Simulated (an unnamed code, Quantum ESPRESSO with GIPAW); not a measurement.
# 13C and 1H NMR of CH5NO2, calculated

Aim: the magnetic shielding tensor of every site in CH5NO2 and the field gradients at its nuclei.

Main program and level: Quantum ESPRESSO with GIPAW 8.0dev (patched build); DFT, PBEsol, plane-wave PAW (pslibrary 1.0.0 recipes), scalar-relativistic, GIPAW; a patched development version of the program.

### Step 1. The structure

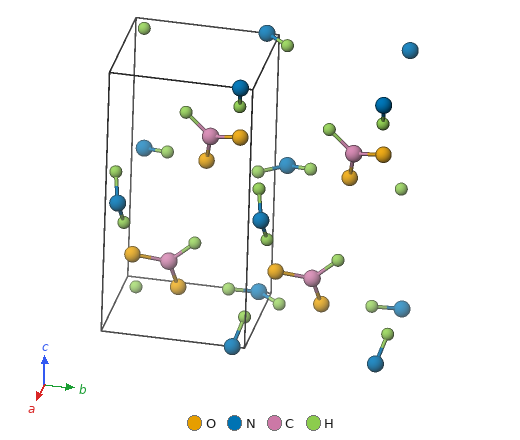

The starting structure, seen slightly off an axis (oxygen orange, nitrogen blue, carbon pink, hydrogen green). 1×2×1 cells are drawn. Bonds to atoms that aren't drawn are left out. Some periodic images of atoms are drawn too.

The cell is a computed entry of the Materials Project; it need not be the form that is stable at ambient conditions.

This structure had its atoms relaxed beforehand (DFT, PBEsol, plane-wave PAW (pslibrary 1.0.0 recipes), Quantum ESPRESSO with GIPAW), starting from the database entry, since shieldings follow bond lengths closely.

### Step 2. Ground state

GIPAW is a response on top of the ground state, so the wavefunctions come first. Their errors pass straight into the induced current, hence the tight threshold. No empty states are asked for: the response is solved without them. The mesh has a spacing of 0.45 Å⁻¹ at most. The PAW files were made with ld1.x from the pslibrary 1.0.0 recipes, with GIPAW reconstruction switched on.

The input, scf.in:

```
&control
  calculation = 'scf'
  prefix = 'x'
  outdir = './tmp/'
  pseudo_dir = './'
/
&system
  ibrav = 0
  nat = 18
  ntyp = 4
  ecutwfc = 55
  ecutrho = 340
  nbnd = 26
/
&electrons
  conv_thr = 1.0d-10
  mixing_beta = 0.7
  electron_maxstep = 100
/
ATOMIC_SPECIES
  O 15.999 O.pbesol-n-kjpaw_psl.1.0.0-gipaw.UPF
  N 14.007 N.pbesol-n-kjpaw_psl.1.0.0-gipaw.UPF
  C 12.011 C.pbesol-n-kjpaw_psl.1.0.0-gipaw.UPF
  H 1.008 H.pbesol-kjpaw_psl.1.0.0-gipaw.UPF
CELL_PARAMETERS angstrom
  3.90613500 0.00000000 0.00000000
  0.00000000 4.72357100 0.00000000
  -0.46285800 0.00000000 9.17083100
ATOMIC_POSITIONS crystal
  O 0.36341960 0.58471120 0.56315725
  O 0.36341960 0.41528880 0.06315725
  O 0.64041343 0.86209530 0.72961985
  O 0.64041343 0.13790470 0.22961985
  N 0.99848130 0.08564325 0.50001496
  N 0.99848130 0.91435675 1.00001496
  C 0.50101804 0.63124875 0.68869794
  C 0.50101804 0.36875125 0.18869794
  H 0.49891146 0.54473737 0.27008116
  H 0.16644532 0.08825369 0.99946457
  H 0.13765133 0.72791404 0.02748902
  H 0.86265321 0.89014835 0.89809391
  H 0.49891146 0.45526263 0.77008116
  H 0.82830531 0.96387619 0.08188035
  H 0.16644532 0.91174631 0.49946457
  H 0.86265321 0.10985165 0.39809391
  H 0.13765133 0.27208596 0.52748902
  H 0.82830531 0.03612381 0.58188035
K_POINTS automatic
  4 3 2 1 1 1
```

On the command line:

```
mpirun -np 4 pw.x -nk 4 -in scf.in > scf.out
```

Output:

```text
[...]
as large as its charge; the limit is 4.5
     Functions over the limit replaced by smooth ones with the moment of the charge, as mend_augmentation asks: 2
     This moves results (see INPUT_PW). Waves and levels in the save fit builds from 8.0dev_s219 on
     using ibrav=0 with symmetry is DISCOURAGED, use correct ibrav instead

     bravais-lattice index     =            0
     lattice parameter (alat)  =       7.3815  a.u.
     unit-cell volume          =    1141.8866 (a.u.)^3
     number of atoms/cell      =           18
     number of atomic types    =            4
     number of electrons       =        52.00
     number of Kohn-Sham states=           26
     kinetic-energy cutoff     =      55.0000  Ry
     charge density cutoff     =     340.0000  Ry
     scf convergence threshold =      1.0E-10
     mixing beta               =       0.7000
     number of iterations used =            8  plain     mixing
     Exchange-correlation= SLA-PW-PSX-PSC
                           (   1   4  10   8   0   0   0)
[...]
O                 6.00    15.99900     O ( 1.00)
     N                 5.00    14.00700     N ( 1.00)
     C                 4.00    12.01100     C ( 1.00)
     H                 1.00     1.00800     H ( 1.00)

      2 Sym. Ops. (no inversion) found ( 1 have fractional translation)
[...]
number of k points=     8
[...]
Dense  grid:   120893 G-vectors     FFT dimensions: (  45,  54, 108)

     Smooth grid:    62917 G-vectors     FFT dimensions: (  36,  45,  90)

     Check: negative core charge=   -0.000007

     Initial potential from superposition of free atoms

     starting charge      51.9998, renormalised to      52.0000
     Starting wfcs are   42 randomized atomic wfcs

     Self-consistent Calculation

     iteration #  1     ecut=    55.00 Ry     beta= 0.70
     Davidson diagonalization with overlap
     ethr =  1.00E-02,  avg # of iterations =  2.0

     total energy              =    -267.49741525 Ry
     estimated scf accuracy    <       1.87861289 Ry

     iteration #  2     ecut=    55.00 Ry     beta= 0.70
     Davidson diagonalization with overlap
     ethr =  3.61E-03,  avg # of iterations =  6.0

     total energy              =    -268.24398514 Ry
     estimated scf accuracy    <       0.66204629 Ry

     iteration #  3     ecut=    55.00 Ry     beta= 0.70
     Davidson diagonalization with overlap
     ethr =  1.27E-03,  avg # of iterations =  4.4

     total energy              =    -268.30287233 Ry
     estimated scf accuracy    <       0.17968537 Ry

[...]
total energy              =    -268.40423736 Ry
[...]
iteration # 37     ecut=    55.00 Ry     beta= 0.70
     Davidson diagonalization with overlap
     ethr =  2.33E-11,  avg # of iterations =  1.9

     total energy              =    -268.40423736 Ry
     estimated scf accuracy    <          3.4E-09 Ry

     iteration # 38     ecut=    55.00 Ry     beta= 0.70
     Davidson diagonalization with overlap
     ethr =  6.62E-12,  avg # of iterations =  6.6

     End of self-consistent calculation
     [one-electron energies left out]

!    total energy              =    -268.40423736 Ry
     total all-electron energy =      -982.040421 Ry
     estimated scf accuracy    <          6.3E-11 Ry

     The total energy is the sum of the following terms:
     one-electron contribution =    -147.30791739 Ry
     hartree contribution      =      93.19482556 Ry
     xc contribution           =     -56.80499820 Ry
     ewald contribution        =     -93.74090267 Ry
     one-center paw contrib.   =     -63.74524465 Ry

     convergence has been achieved in  38 iterations
[...]
JOB DONE.
```

The job ended after 54 s (4 MPI ranks of Arm Neoverse V1, shared host; peak memory 0.62 GiB).

It converged in 38 cycles to an estimated accuracy of 6e-11 Ry, on 8 irreducible k-points.

### Step 3. Shieldings

A uniform field breaks periodicity, so gipaw.x applies it as a wave of small q and takes the limit. It solves for the first-order states, builds the induced current and gets the field at each nucleus by Biot–Savart; the PAW spheres add what the smooth waves miss near the nuclei. pawproj makes the reconstruction use the PAW data sets' own projectors.

The input, nmr.in:

```
&inputgipaw
  job = 'nmr'
  prefix = 'x'
  tmp_dir = './tmp/'
  restart_mode = 'from_scratch'
  verbosity = 'low'
  q_gipaw = 0.01
  spline_ps = .true.
  conv_threshold = 1.0d-11
  use_nmr_macroscopic_shape = .false.
  pawproj(1) = .true.
  pawproj(2) = .true.
  pawproj(3) = .true.
  pawproj(4) = .true.
/
```

On the command line:

```
mpirun -np 4 gipaw.x -in nmr.in > nmr.out
```

Output:

```text
[banner, memory and clock lines left out]
[a note of our patched build left out]

     Parallelizing q-star over 1 images

     IMPORTANT: XC functional enforced from input :
     Exchange-correlation= PBESOL
                           (   1   4  10   8   0   0   0)
     Any further DFT definition will be discarded
     Please, verify this is what you really want

     In N.pbesol-n-kjpaw_psl.1.0.0-gipaw.UPF the largest augmentation function (projectors 1 and 4, L = 1) is 9.4 times
     as large as its charge; the limit is 4.5
     Functions over the limit replaced by smooth ones with the moment of the charge, as in the saved run: 2

     Check: negative core charge=   -0.000007
[...]
projs nearly linearly dependent: l=0  n1,n2= 1, 2  s=  0.99970544
[...]
alpha_pv=     40.6737 eV

     spline_ps is .false., expect some extrapolation errors

     q-space interpolation up to    66.00 Rydberg

     GIPAW job: nmr
     NMR macroscopic correction: no
[...]
Computing the magnetic susceptibility     isolve=0    ethr=  0.1000E-10
     Starting from scratch
     k-point #    1 of     8      pool #  1    cpu time:       0.9
[...]
End of magnetic susceptibility calculation

     f-sum rule (1st term):
           -49.4801          0.0000         -0.0003
             0.0000        -49.4345          0.0000
            -0.0005          0.0000        -49.4377

     f-sum rule (2nd term):
            -0.8891          0.0000          0.0002
             0.0000         -0.9380          0.0000
             0.0004          0.0000         -0.9308

     f-sum rule (should be   -50.3668):
           -50.3692          0.0000         -0.0001
             0.0000        -50.3725          0.0000
            -0.0001          0.0000        -50.3685

[... susceptibilities left out ...]
     Contributions to the NMR chemical shifts: -------------------------------

     Macroscopic shape contribution in ppm:                    0.00
             0.0000          0.0000          0.0000
             0.0000          0.0000          0.0000
             0.0000          0.0000          0.0000

     Core contribution in ppm:

     Atom  1  O   pos: (  0.296688  0.707074  1.322182)  core sigma:         270.50
     Atom  2  O   pos: (  0.355936  0.502196  0.148281)  core sigma:         270.50
     Atom  3  O   pos: (  0.553957  1.042506  1.713003)  core sigma:         270.50
     Atom  4  O   pos: (  0.613205  0.166764  0.539102)  core sigma:         270.50
     Atom  5  N   pos: (  0.939232  0.103566  1.173936)  core sigma:         235.22
     Atom  6  N   pos: (  0.879984  1.105704  2.347837)  core sigma:         235.22
     Atom  7  C   pos: (  0.419411  0.763350  1.616926)  core sigma:         199.99
     Atom  8  C   pos: (  0.478658  0.445920  0.443025)  core sigma:         199.99
     Atom  9  H   pos: (  0.466908  0.658734  0.634097)  core sigma:           0.00
     Atom 10  H   pos: (  0.048014  0.106723  2.346545)  core sigma:           0.00
     Atom 11  H   pos: (  0.134394  0.880244  0.064539)  core sigma:           0.00
     Atom 12  H   pos: (  0.756233  1.076429  2.108547)  core sigma:           0.00
     Atom 13  H   pos: (  0.407661  0.550535  1.807998)  core sigma:           0.00
     Atom 14  H   pos: (  0.818603  1.165586  0.192239)  core sigma:           0.00
     Atom 15  H   pos: (  0.107261  1.102547  1.172644)  core sigma:           0.00
     Atom 16  H   pos: (  0.815481  0.132840  0.934646)  core sigma:           0.00
     Atom 17  H   pos: (  0.075146  0.329025  1.238440)  core sigma:           0.00
     Atom 18  H   pos: (  0.759355  0.043683  1.366140)  core sigma:           0.00

     Bare contribution in ppm:

     Atom  1  O   pos: (  0.296688  0.707074  1.322182)  bare sigma:         -20.21
[...]
Atom  2  O   pos: (  0.355936  0.502196  0.148281)  bare sigma:         -20.21
[...]
Atom  3  O   pos: (  0.553957  1.042506  1.713003)  bare sigma:         -19.75
[...]
Atom  4  O   pos: (  0.613205  0.166764  0.539102)  bare sigma:         -19.75
[...]
Atom  5  N   pos: (  0.939232  0.103566  1.173936)  bare sigma:          42.08
[...]
Atom  6  N   pos: (  0.879984  1.105704  2.347837)  bare sigma:          42.08
[...]
Atom  7  C   pos: (  0.419411  0.763350  1.616926)  bare sigma:         -84.35
[...]
Atom  8  C   pos: (  0.478658  0.445920  0.443025)  bare sigma:         -84.35
[...]
Atom  9  H   pos: (  0.466908  0.658734  0.634097)  bare sigma:          14.88
[...]
Atom 10  H   pos: (  0.048014  0.106723  2.346545)  bare sigma:          16.22
[...]
Atom 11  H   pos: (  0.134394  0.880244  0.064539)  bare sigma:          14.55
[...]
Atom 12  H   pos: (  0.756233  1.076429  2.108547)  bare sigma:          14.53
[...]
Atom 13  H   pos: (  0.407661  0.550535  1.807998)  bare sigma:          14.88
[...]
Atom 14  H   pos: (  0.818603  1.165586  0.192239)  bare sigma:          15.67
[...]
Atom 16  H   pos: (  0.815481  0.132840  0.934646)  para_oo sigma:           0.00
[...]
Atom 17  H   pos: (  0.075146  0.329025  1.238440)  para_oo sigma:           0.00
[...]
Atom 18  H   pos: (  0.759355  0.043683  1.366140)  para_oo sigma:           0.00
[...]
Paramagnetic US L_R Q_R contribution in ppm:

     Atom  1  O   pos: (  0.296688  0.707074  1.322182)  para_lq sigma:        -220.33
[...]
Atom  2  O   pos: (  0.355936  0.502196  0.148281)  para_lq sigma:        -220.33
[...]
Atom  3  O   pos: (  0.553957  1.042506  1.713003)  para_lq sigma:        -220.14
[...]
Atom  4  O   pos: (  0.613205  0.166764  0.539102)  para_lq sigma:        -220.14
[...]
Atom  5  N   pos: (  0.939232  0.103566  1.173936)  para_lq sigma:         -46.60
[...]
Atom  6  N   pos: (  0.879984  1.105704  2.347837)  para_lq sigma:         -46.60
[...]
Atom  7  C   pos: (  0.419411  0.763350  1.616926)  para_lq sigma:         -29.18
[...]
Atom  8  C   pos: (  0.478658  0.445920  0.443025)  para_lq sigma:         -29.18
[...]
Atom  9  H   pos: (  0.466908  0.658734  0.634097)  para_lq sigma:           0.00
[...]
Atom 10  H   pos: (  0.048014  0.106723  2.346545)  para_lq sigma:           0.00
[...]
Atom 11  H   pos: (  0.134394  0.880244  0.064539)  para_lq sigma:           0.00
[...]
Atom 12  H   pos: (  0.756233  1.076429  2.108547)  para_lq sigma:           0.00
[...]
Atom 13  H   pos: (  0.407661  0.550535  1.807998)  para_lq sigma:           0.00
[...]
Atom 14  H   pos: (  0.818603  1.165586  0.192239)  para_lq sigma:           0.00
[...]
Atom 15  H   pos: (  0.107261  1.102547  1.172644)  para_lq sigma:           0.00
[...]
Atom 16  H   pos: (  0.815481  0.132840  0.934646)  para_lq sigma:           0.00
[...]
Atom 17  H   pos: (  0.075146  0.329025  1.238440)  para_lq sigma:           0.00
[...]
Atom 18  H   pos: (  0.759355  0.043683  1.366140)  para_lq sigma:           0.00
[...]
Total NMR chemical shifts in ppm: ---------------------------------------
     (adopting the Simpson convention for anisotropy and asymmetry)-----------

     Atom  1  O   pos: (  0.296688  0.707074  1.322182)  Total sigma:         -61.83
            89.3868       -152.8774        -98.1571
          -133.7082       -187.8942          0.8070
           -98.5606        -39.8186        -86.9706

     O       1    anisotropy:    358.17    eta:    0.7264
[...]
Atom  2  O   pos: (  0.355936  0.502196  0.148281)  Total sigma:         -61.83
[... its tensor is left out ...]
     Atom  3  O   pos: (  0.553957  1.042506  1.713003)  Total sigma:         -60.27
            93.7555        -90.1711       -146.9972
           -88.3660        -69.3716        -24.4737
          -124.2521         15.8797       -205.1848

     O       3    anisotropy:    351.28    eta:    0.7471
[...]
Atom  4  O   pos: (  0.613205  0.166764  0.539102)  Total sigma:         -60.27
[... its tensor is left out ...]
     Atom  5  N   pos: (  0.939232  0.103566  1.173936)  Total sigma:         202.28
           200.9679         -0.3173          0.3479
            -0.8833        203.3098         -5.0457
            -1.9233         -2.6035        202.5493

     N       5    anisotropy:      6.75    eta:    0.6060
[...]
Atom  6  N   pos: (  0.879984  1.105704  2.347837)  Total sigma:         202.28
[... its tensor is left out ...]
     Atom  7  C   pos: (  0.419411  0.763350  1.616926)  Total sigma:          -8.12
            52.6933        -23.9885        -17.0599
           -26.0708        -42.9537         45.2020
           -19.9236         44.9016        -34.1112

     C       7    anisotropy:    114.35    eta:    0.9932
[...]
Atom  8  C   pos: (  0.478658  0.445920  0.443025)  Total sigma:          -8.12
[... its tensor is left out ...]
     Atom  9  H   pos: (  0.466908  0.658734  0.634097)  Total sigma:          15.97
            11.8719         -1.0401          1.0171
            -0.9806         17.9328          1.5580
             1.0943          1.2902         18.1116

     H       9    anisotropy:     -6.77    eta:    0.5405
[...]
Atom 10  H   pos: (  0.048014  0.106723  2.346545)  Total sigma:          17.19
            17.2915         12.0948          2.5710
            10.6150         24.3248          3.2642
             1.4462          3.1220          9.9488

     H      10    anisotropy:     24.17    eta:    0.0429
[...]
Atom 11  H   pos: (  0.134394  0.880244  0.064539)  Total sigma:          15.50
            13.2973        -10.3222          3.5721
           -10.4624         25.2221         -5.0091
             3.2377         -4.5662          7.9823

     H      11    anisotropy:     25.69    eta:    0.0739
[...]
Atom 12  H   pos: (  0.756233  1.076429  2.108547)  Total sigma:          15.48
            11.9820          2.1205         10.7316
             1.4900          6.8084          2.8692
            10.6887          3.2800         27.6419

     H      12    anisotropy:     27.11    eta:    0.0266
[...]
Atom 13  H   pos: (  0.407661  0.550535  1.807998)  Total sigma:          15.97
[... its tensor is left out ...]
     Atom 14  H   pos: (  0.818603  1.165586  0.192239)  Total sigma:          16.63
            18.1158         -5.1492        -11.1686
            -4.1459         11.3667          6.0988
           -10.1483          6.4534         20.4167

     H      14    anisotropy:     24.26    eta:    0.0854
[...]
Atom 15  H   pos: (  0.107261  1.102547  1.172644)  Total sigma:          17.19
[... its tensor is left out ...]
     Atom 16  H   pos: (  0.815481  0.132840  0.934646)  Total sigma:          15.48
[... its tensor is left out ...]
     Atom 17  H   pos: (  0.075146  0.329025  1.238440)  Total sigma:          15.50
[... its tensor is left out ...]
     Atom 18  H   pos: (  0.759355  0.043683  1.366140)  Total sigma:          16.63
[... its tensor is left out ...]
```

The job ended after 4.8 min (4 MPI ranks; peak memory 0.54 GiB).

The f-sum rule is met to 0.0057 of 50.4 (0.01 %). Converged shieldings require that this miss be small, but a small miss does not prove them. This build smooths some augmentation functions of the files as it reads them, which, it says, moves results; by how much was not measured here.

From the symmetric part of each tensor, with principal values σ11 ≤ σ22 ≤ σ33: σ_iso is their mean, the span is σ33 − σ11 and the skew 3(σ_iso − σ22)/span. (gipaw.x prints an anisotropy in another convention.)

```csv
site,atom no.,atoms in cell,σ_iso (ppm),span (ppm),skew
O(1),1,2,-61.8,444.9,0.22
O(2),3,2,-60.3,438.8,0.20
N,5,2,202.3,8.1,0.33
C,7,2,-8.1,152.2,0.01
H(1),9,2,15.97,7.99,-0.39
H(2),10,2,17.19,24.52,0.94
H(3),11,2,15.50,26.33,0.90
H(4),12,2,15.48,27.35,0.96
H(5),14,2,16.63,24.95,0.89
```

The macroscopic shape term is switched off. For a spherical sample the valence susceptibility of this run would add about 5 ppm to every site, a rough estimate, since the susceptibility converges slowly and lacks part of the PAW terms. Differences within the crystal don't depend on it, but shieldings of different compounds can't be compared to better than a few ppm without it.

In this run the largest span is that of O(1) (site symmetry 1), with principal values -267.9, -94.5 and 177.0 ppm.

(Part 1 of 2 ends here.)

[Banner, clock, file and message-heading lines were taken out of the pw.x and gipaw.x logs.]

[Logs are printed without paths, hosts, clocks, repeated set-up lines and the standing remarks that a program may print on its own settings, such as how far it seeks lower states.]

[Hosts, paths, dates, database ids (printed as entryN), source tags and the programs' standing remarks are cut or masked in the printed files.]

[Where no reference line passes its bar on scatter, no shift is given, so a measured shift of this compound may stand uncompared.]
